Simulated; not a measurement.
# B_i (4-fold void) in BP (F-43m), charge +1

Wanted: the geometry of B_i (4-fold void) at charge +1 in BP (F-43m), and the states that it brings. We take a cell of 54 host atoms with 1 B put in.

Calculated with an electronic-structure code; plane-wave PAW DFT, r2SCAN; relaxation and single points of a defect supercell at fixed charge in a uniform background.

### Step 1. The starting structure

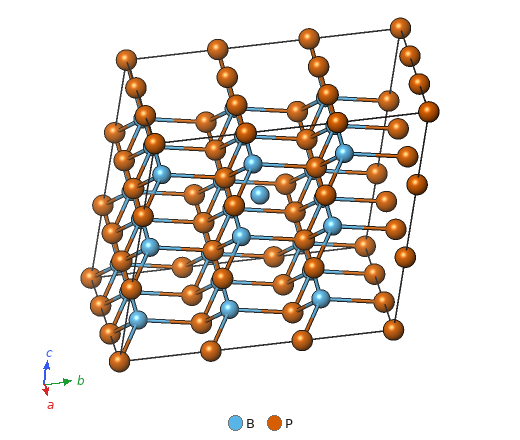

The cell as given, slightly off an axis (boron blue, phosphorus orange). Bonds to atoms that aren't drawn are left out. Some periodic images of atoms are drawn too.

The cell holds 55 atoms: 28 B and 27 P. Cell: a = 9.623 Å, b = 9.623 Å, c = 9.623 Å, α = 60.0°, β = 60.0°, γ = 60.0°. It derives from BP (space group F-43m). Nearest the centre at fractional (0.750, 0.083, 0.750): B55 at 0.00 Å, B41 at 1.96 Å, B37 at 1.96 Å, B5 at 1.96 Å, B47 at 1.96 Å, P36 at 2.27 Å, P52 at 2.27 Å, P22 at 2.27 Å. The cell carries charge +1.

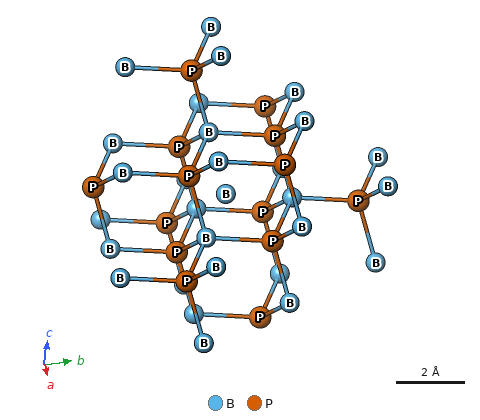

The atoms within 5 Å of the centre.

As a file:

```xyz
55
Lattice="0.0000 6.8048 6.8048 6.8048 0.0000 6.8048 6.8048 6.8048 0.0000" Properties=species:S:1:pos:R:3 pbc="T T T"
B     0.0000    0.0000    0.0000
P     3.4024    3.4024    3.4024
B     2.2683    2.2683    0.0000
P     5.6707    5.6707    3.4024
B     4.5365    4.5365    0.0000
P     7.9389    7.9389    3.4024
B     2.2683    0.0000    2.2683
P     5.6707    3.4024    5.6707
B     4.5365    2.2683    2.2683
P     7.9389    5.6707    5.6707
B     6.8048    4.5365    2.2683
P    10.2072    7.9389    5.6707
B     4.5365    0.0000    4.5365
P     7.9389    3.4024    7.9389
B     6.8048    2.2683    4.5365
P    10.2072    5.6707    7.9389
B     9.0731    4.5365    4.5365
P    12.4755    7.9389    7.9389
B     0.0000    2.2683    2.2683
P     3.4024    5.6707    5.6707
B     2.2683    4.5365    2.2683
P     5.6707    7.9389    5.6707
B     4.5365    6.8048    2.2683
P     7.9389   10.2072    5.6707
B     2.2683    2.2683    4.5365
P     5.6707    5.6707    7.9389
B     4.5365    4.5365    4.5365
P     7.9389    7.9389    7.9389
B     6.8048    6.8048    4.5365
P    10.2072   10.2072    7.9389
B     4.5365    2.2683    6.8048
P     7.9389    5.6707   10.2072
B     6.8048    4.5365    6.8048
P    10.2072    7.9389   10.2072
B     9.0731    6.8048    6.8048
P    12.4755   10.2072   10.2072
B     0.0000    4.5365    4.5365
P     3.4024    7.9389    7.9389
B     2.2683    6.8048    4.5365
P     5.6707   10.2072    7.9389
B     4.5365    9.0731    4.5365
P     7.9389   12.4755    7.9389
B     2.2683    4.5365    6.8048
P     5.6707    7.9389   10.2072
B     4.5365    6.8048    6.8048
P     7.9389   10.2072   10.2072
B     6.8048    9.0731    6.8048
P    10.2072   12.4755   10.2072
B     4.5365    4.5365    9.0731
P     7.9389    7.9389   12.4755
B     6.8048    6.8048    9.0731
P    10.2072   10.2072   12.4755
B     9.0731    9.0731    9.0731
P    12.4755   12.4755   12.4755
B     5.6707   10.2072    5.6707
```

Screening for the image-charge correction: ε∞ = 9.31, ε0 = 9.42, computed on the host (DFPT, PBEsol, on the r2SCAN cell), and a cell off the functional's own equilibrium shifts the ionic part.

The cell's shortest repeat is 9.6 Å.

### Step 2. Relaxing the atoms, r2SCAN

Each atom starts 0.05 Å or so off its site in a random direction: a symmetric start keeps its symmetry, and would miss off-centre moves and Jahn–Teller distortions. Forces are taken on a 2×2×2 shifted mesh. The cell holds 1 electron fewer than the neutral one, with a uniform background that keeps it neutral on the whole.

The input, qp1.relax/input.yaml:

```yaml
crystal:
  lattice:
    - [0.0, 2.26826757, 2.26826757]
    - [2.26826757, 0.0, 2.26826757]
    - [2.26826757, 2.26826757, 0.0]
  atoms:
    - { symbol: B, position: [0.0, 0.0, 0.0] }
    - { symbol: P, position: [0.75, 0.75, 0.75] }
  supercell: [3, 3, 3]
  defects: [{ interstitial: { symbol: B, position: [0.75, 0.083333, 0.75] } }]
total_charge: 1
basis:
  ecutwfc: 500
  xc_grid: 2
hamiltonian:
  xc: r2scan
kpoints:
  mp_grid: { grid: [2, 2, 2], shift: [0.5, 0.5, 0.5] }
scf:
  occupations: { method: fixed }
  max_iter: 100
output:
  forces: true
  charged_corrections: { epsilon: 9.31, static_epsilon: 9.42 }
relax:
  f_tol: 0.02
  max_steps: 80
  random_displacement: { amplitude: 0.05, seed: 4973 }
checkpoint:
  write: "../qp1.relax.run"
  compress: false
  write_wavefunctions: true
  write_every: 100000
```

Started as:

```
$ dft run input.yaml --threads 4 --pin off --max-ram 7536MiB --backend cpu --events-out ev --progress --plain --runs-dir out
```

Numbers of over 12 decimals in the logs are rounded to 6 here.

Log:

```text
[... repeated set-up lines and file paths are left out, and long positions are rounded to six places ...]
Engine: dft, aarch64-unknown-linux-gnu
Pseudopotentials: kind: paw
Pseudopotential: B, paw, valence charge 3, recommended cutoff 500 eV (meta_gga), B.paw
Pseudopotential: P, paw, valence charge 5, recommended cutoff 500 eV (meta_gga), P.paw
Functional definition: r2SCAN
  parameter k0 = 0.174
  parameter k1 = 0.065
  parameter a1 = 4.9479
  exchange = r2scan_x(k0 = k0, k1 = k1, a1 = a1)
  correlation = r2scan_c
Crystal: 55 atoms, lattice volume = 630.197 Å³
Basis set: ecut = 500 eV, 16049 PW (Γ), exchange–correlation on 144×144×144 points (8 copies of the dense FFT grid, shifted against one another)
Bands: 164, of which v1, the nominal top of the filled ones, is band 109 counted from 1 (108 counted from 0)
Symmetry: 1 space group operations
k-points: 4 of 8 (time reversal used)
Non-local potential: B, projectors of the file, l = 0: 2, l = 1: 2, l = 2: 1
Non-local potential: P, projectors of the file, l = 0: 2, l = 1: 2, l = 2: 2
PAW form: soft (Blöchl's): semilocal exchange-correlation on the pseudo side does not see the compensation charge
PAW frozen core: B, regenerated for the run's functional (the file was generated under x = pbe(κ = 0.804, μ = 0.219515), c = pbe(β = 0.066725))
PAW frozen core: P, regenerated for the run's functional (the file was generated under x = pbe(κ = 0.804, μ = 0.219515), c = pbe(β = 0.066725))
PAW one-centre angular grid: B, 302 points (default); XC on 160 Gauss nodes
PAW one-centre angular grid: P, 302 points (default); XC on 160 Gauss nodes
Initial density: superposition of atomic densities (neutral atoms scaled as one to the charged cell's electrons: chi_scale 0, normalization atom), corrected by the library's trained network
Initial wavefunctions: pseudopotential atomic-orbital guess
Functional: x = r2scan, c = r2scan; τ floored in thin density (d = 2e-4 eV/Å³)
SCF iter   1: F=—  HF=-24907.847896 eV  |F-HF|=—  |Δ(HF+E_count)|=         —  Δρ=5.01e-3  dr2=1.99e-1  dr2_τ=3.56e0  ethr=1.77e-3  ⟨swp⟩=6.0  Hψ=2321  notcnv=0  defer=211
preconditioner: auto → Resta (q_TF=auto, 2.286 Å⁻¹)  ε∞=4.6  [insulator: Δε(μ)=0.882 eV  Ē_g=11.463 eV  n_scr=136 (ndim 8)  ℏωp=21.8 eV  f_vac=0.000  ε∞_Penn≈4.6]
SCF iter   2: F=—  HF=-24908.775100 eV  |F-HF|=—  |Δ(HF+E_count)|=   9.27e-1  Δρ=3.56e-3  dr2=4.81e-2  dr2_τ=1.18e-3  ethr=9.13e-5  ⟨swp⟩=3.0  Hψ=1141  notcnv=0  defer=212
SCF iter   3: F=—  HF=-24908.777979 eV  |F-HF|=—  |Δ(HF+E_count)|=   2.88e-3  Δρ=6.24e-4  dr2=4.56e-3  dr2_τ=4.96e-4  ethr=2.21e-5  ⟨swp⟩=3.5  Hψ=889  notcnv=0  defer=212
SCF iter   4: F=—  HF=-24908.777371 eV  |F-HF|=—  |Δ(HF+E_count)|=   6.09e-4  Δρ=1.52e-4  dr2=1.23e-4  dr2_τ=2.75e-5  ethr=2.09e-6  ⟨swp⟩=3.0  Hψ=799  notcnv=0  defer=212
SCF iter   5: F=—  HF=-24908.777409 eV  |F-HF|=—  |Δ(HF+E_count)|=   3.85e-5  Δρ=4.52e-5  dr2=1.56e-5  dr2_τ=7.24e-7  ethr=5.63e-8  ⟨swp⟩=2.2  Hψ=1011  notcnv=0  defer=212
SCF iter   6: F=-24908.777415 eV  HF=-24908.777415 eV  |F-HF|=4.29e-7  |Δ(HF+E_count)|=   5.62e-6  Δρ=1.05e-5  dr2=1.27e-6  dr2_τ=8.91e-8  ethr=4.59e-9  ⟨swp⟩=5.0  Hψ=1772  notcnv=0
SCF 1 converged in 6 iterations: F = -24908.777415 eV  dr2 = 1.27e-6
  greatest PAW one-centre occupation: 0.778 electrons in one spin orbital (limit 2), on the P atom at site 23 (counted from 0), in its partial waves of l = 0
relax step   1: F+E_penalty+E_count = -24908.77741458 eV  Δ(F+E_penalty+E_count) = +0.000e0 eV  max|allowed force component| = 2.900e0 eV/Å  Δτ_max = 0.0000 Å  (6 SCF iters, dr2 threshold 1.00e-5 eV, accepted)
[... the SCF cycles and remarks between the steps are left out from here to the last step ...]
relax step   2: F+E_penalty+E_count = -24910.25079287 eV  Δ(F+E_penalty+E_count) = -1.473e0 eV  max|allowed force component| = 1.222e0 eV/Å  Δτ_max = 0.0724 Å  (5 SCF iters, dr2 threshold 1.00e-4 eV, accepted)
relax step   3: F+E_penalty+E_count = -24910.61300661 eV  Δ(F+E_penalty+E_count) = -3.622e-1 eV  max|allowed force component| = 7.175e-2 eV/Å  Δτ_max = 0.0568 Å  (5 SCF iters, dr2 threshold 9.33e-5 eV, accepted)
relax step   4: F+E_penalty+E_count = -24910.61417376 eV  Δ(F+E_penalty+E_count) = -1.167e-3 eV  max|allowed force component| = 3.455e-2 eV/Å  Δτ_max = 0.0121 Å  (5 SCF iters, accepted)
relax step   5: F+E_penalty+E_count = -24910.61429192 eV  Δ(F+E_penalty+E_count) = -1.182e-4 eV  max|allowed force component| = 2.440e-2 eV/Å  Δτ_max = 0.0069 Å  (5 SCF iters, accepted)
SCF iter   1: F=—  HF=-24910.614552 eV  |F-HF|=—  |Δ(HF+E_count)|=         —  Δρ=1.34e-4  dr2=1.70e-4  dr2_τ=5.24e-5  ethr=8.32e-7  ⟨swp⟩=5.0  Hψ=1310  notcnv=0  defer=212
SCF iter   2: F=—  HF=-24910.614565 eV  |F-HF|=—  |Δ(HF+E_count)|=   1.25e-5  Δρ=7.27e-5  dr2=2.80e-5  dr2_τ=3.98e-7  ethr=7.78e-8  ⟨swp⟩=3.0  Hψ=1101  notcnv=0  defer=209
SCF iter   3: F=—  HF=-24910.614341 eV  |F-HF|=—  |Δ(HF+E_count)|=   2.23e-4  Δρ=1.70e-5  dr2=1.30e-6  dr2_τ=4.92e-8  ethr=1.29e-8  ⟨swp⟩=2.0  Hψ=776  notcnv=0  defer=201
SCF iter   4: F=-24910.614342 eV  HF=-24910.614342 eV  |F-HF|=5.10e-9  |Δ(HF+E_count)|=   1.58e-7  Δρ=2.85e-6  dr2=5.12e-8  dr2_τ=1.60e-9  ethr=4.59e-11  ⟨swp⟩=4.0  Hψ=2329  notcnv=0
SCF 6 converged in 4 iterations: F = -24910.614342 eV  dr2 = 5.12e-8
relax step   6: F+E_penalty+E_count = -24910.61434152 eV  Δ(F+E_penalty+E_count) = -4.960e-5 eV  max|allowed force component| = 1.987e-2 eV/Å  Δτ_max = 0.0041 Å  (4 SCF iters, accepted)
NSCF: frozen V_eff on 4 k-points
the band table was solved once a step of the walk had ended and its energy, with any forces and stress, was formed, with the checks that follow a solve (3869 applications of the Hamiltonian). They found nothing against the state; [...]
iter 1 solved again at ethr=2.35e-11 eV; its pass at ethr=3.10e-3 eV (dr2=5.13e-8 eV) is discarded
SCF iter   1: F=—  HF=-24910.614342 eV  |F-HF|=—  |Δ(HF+E_count)|=         —  Δρ=2.85e-6  dr2=5.12e-8  dr2_τ=1.60e-9  ethr=2.35e-11  ⟨swp⟩=1.0  Hψ=1828  notcnv=0
SCF iter   2: F=-24910.614342 eV  HF=-24910.614342 eV  |F-HF|=6.01e-9  |Δ(HF+E_count)|=   8.55e-9  Δρ=1.77e-6  dr2=1.75e-8  dr2_τ=2.23e-10  ethr=2.35e-11  ⟨swp⟩=4.0  Hψ=1437  notcnv=0
SCF 7 converged in 2 iterations: F = -24910.614342 eV  dr2 = 1.75e-8
NSCF: frozen V_eff on 4 k-points
the band table was solved once a step of the walk had ended and its energy, with any forces and stress, was formed, with the checks that follow a solve (2411 applications of the Hamiltonian). They found nothing against the state; [...]
SCF converged after 2 iterations
Free energy (F): -24910.614342 eV
Harris-Foulkes:  -24910.614342 eV  (|F-HF|=6.01e-9)
Internal energy: -24910.614342 eV  (E = F + TS)
E sigma→0 (E₀):  -24910.614342 eV
Fermi energy:    9.980360 eV
--- Per-component energies (eV) ---
  E_band       = 545.275733
  E_kinetic    = 3313.923448
  E_local      = -1808.319032  (includes V_loc(G=0)·N_el)
  E_nonlocal   = 1203.814903
  E_hartree    = 469.080758
  E_xc         = -2481.577457
  E_vxc        = -2948.495527  (∫ρ·V_xc dr)
  E_paw        = -17786.568543  (= ΣΔE_a)
  E_vpaw       = -288.802448  (= ΣTr[D̂ρ^β])
  E_aug_tail   = -0.000027  (compensation charges beyond the density's cutoff)
  E_vtau       = 134.992964  (kinetic-family band-sum trace: ∫τ·v_τ [+ j·A + Jᵃ·Aᵃ] dr)
  E_ewald      = -7817.999274
  E_core_change = -2.969116  (= ΣΔE_core)
  E_smearing   = -0.000000  (= −TS)
  E_closure    = 0.000000  (closes the sum)
  E_deformation_potential = 16.473485  (in the stress; not in F)
  Σ components = -24910.614342   (vs F -24910.614342, Δ=0.00e0)
--- Forces (eV/Å), atoms counted from 1 ---
  atom   1  B      0.00154001    -0.00108540    -0.00276519
  atom   2  P      0.00159526     0.00063715     0.00716672
  [... 2 atoms left out ...]
  atom   5  B      0.00393875    -0.00681329    -0.00919347
  [... 16 atoms left out ...]
  atom  22  P     -0.00264089     0.00250246     0.01187525
  [... 1 atom left out ...]
  atom  24  P      0.00092799     0.00908122     0.01984281
  [... 11 atoms left out ...]
  atom  36  P     -0.00807932     0.00656414     0.00558460
  atom  37  B     -0.00126049    -0.00531949    -0.00694400
  [... 3 atoms left out ...]
  atom  41  B      0.00103563    -0.00460365    -0.00824393
  [... 5 atoms left out ...]
  atom  47  B     -0.00461788     0.00009389    -0.01340789
  [... 4 atoms left out ...]
  atom  52  P     -0.00025657     0.00450434     0.00090332
  [... 1 atom left out ...]
  atom  54  P      0.00158104     0.00371516     0.00832613
  atom  55  B      0.00290677    -0.00657087    -0.00276762
  max |Σ_I F_I| component: 8.90e-4 eV/Å
--- Charged-cell corrections in eV (Makov–Payne, q = +1.000 e, ε = 9.420) ---
  F (periodic)     = -24910.614342  (uncorrected; the corrections below are reported, never added to it)
  E_corr1          = +0.257485  (monopole, q²α_M/2εL)
  F Makov-Payne    = -24910.356857  (F + E_corr1; no measured alignment; for a localised charge, not one spread in a band: unchecked)
  no potential alignment in this run, which stands beside a crystal: run the host's input off dft write-host-input, and read the two finished runs by dft place-levels (neither reads a slab, a wire or a sheet, whose cell leaves a vacuum)
--- Band table (eV) ---
  k-point 0: bands = ["-7.0724", "-6.0460", "-5.4435", "-5.1869", [... 156 left out ...] "15.8063", "15.8068", "16.5900", "16.6695"]
  k-point 1: bands = ["-6.8680", "-6.2298", "-5.8679", "-5.5091", [... 156 left out ...] "15.7568", "15.8083", "15.9293", "15.9591"]
  [... further k-points left out ...]
--- Relaxed structure (6 steps of the walk, 6 accepted, 0 SCFs on fresh bases) ---
  F+E_penalty+E_count = -24910.61434152 eV   max|allowed force component| = 1.987e-2 eV/Å
  atoms:
    - { symbol: B, position: [0.001800, 0.000890, 0.000422] }
    - { symbol: P, position: [0.250949, 0.250147, 0.249609] }
    [... 2 atoms left out ...]
    - { symbol: B, position: [-0.004099, 0.002010, 0.667595] }
    [... 16 atoms left out ...]
    - { symbol: P, position: [0.578861, 0.255381, 0.577613] }
    [... 1 atom left out ...]
    - { symbol: P, position: [0.578603, 0.255370, 0.921016] }
    [... 11 atoms left out ...]
    - { symbol: P, position: [0.578855, 0.912006, 0.921011] }
    - { symbol: B, position: [0.669035, 0.002104, -0.005696] }
    [... 3 atoms left out ...]
    - { symbol: B, position: [0.669403, 0.002450, 0.668029] }
    [... 5 atoms left out ...]
    - { symbol: B, position: [0.669027, 0.328771, 0.667663] }
    [... 4 atoms left out ...]
    - { symbol: P, position: [0.922380, 0.911920, 0.577503] }
    [... 1 atom left out ...]
    - { symbol: P, position: [0.922360, 0.911671, 0.921061] }
    - { symbol: B, position: [0.751550, 0.083685, 0.749353] }
```

Wall time 2 min (4 threads of Arm Neoverse V2, shared host); peak memory 3 GiB.

Relaxation path:

```tsv
step	energy less that of the first step (eV)	largest force component (eV/Å)
1	0.0000	2.8999
2	-1.4734	1.2218
3	-1.8356	0.0718
4	-1.8368	0.0345
5	-1.8369	0.0244
6	-1.8369	0.0199
```

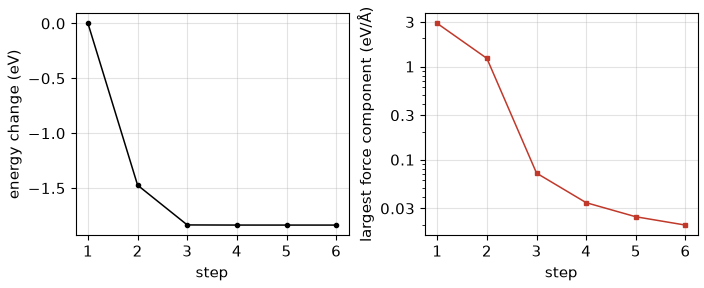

Energy and largest force along the relaxation.

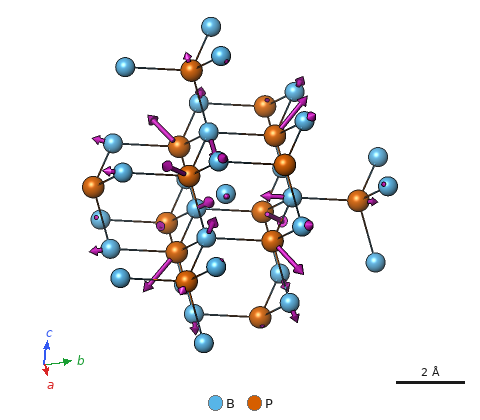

Displacements in the relaxation from the typed sites near the centre, exaggerated, the mean shift taken out; the longest in the cell stands for 0.07 Å.

The atoms that moved most (Å, from the sites as typed, ahead of the random displacement, the mean shift of all atoms taken out):

```tsv
atom	dx	dy	dz	length
P52	-0.070	-0.001	-0.001	0.070
P36	0.000	-0.001	-0.069	0.069
P22	0.000	-0.069	-0.001	0.069
P40	-0.002	-0.003	0.069	0.069
P54	-0.002	0.069	-0.003	0.069
P24	0.068	-0.003	-0.003	0.068
B41	0.028	0.028	0.028	0.048
B37	-0.022	-0.023	0.023	0.039
```

The largest force component ends at 0.0199 eV/Å, within the tolerance of 0.02 eV/Å. The energy fell by 1.84 eV, counted from the randomly displaced start.

Neighbours of B55 at the end:

```tsv
atom	distance (Å)
B5	1.920
B41	1.923
B37	1.925
B47	1.926
P54	2.331
P40	2.331
P24	2.336
P52	2.338
P36	2.343
P22	2.344
```

(Part 1 of 2 ends here.)

[Logs are printed without paths, hosts, clocks, repeated set-up lines and the standing remarks that a program may print on its own settings, such as how far it seeks lower states.]

[Hosts, paths, dates, database ids (printed as entryN), source tags and the programs' standing remarks are cut or masked in the printed files.]

[A defect's name tells the site on which it was built; relaxed atoms can leave that site.]

[For some hosts the program warned that the k-mesh of the response run may be too coarse for force constants and the static dielectric constant; such warnings are not shown here.]
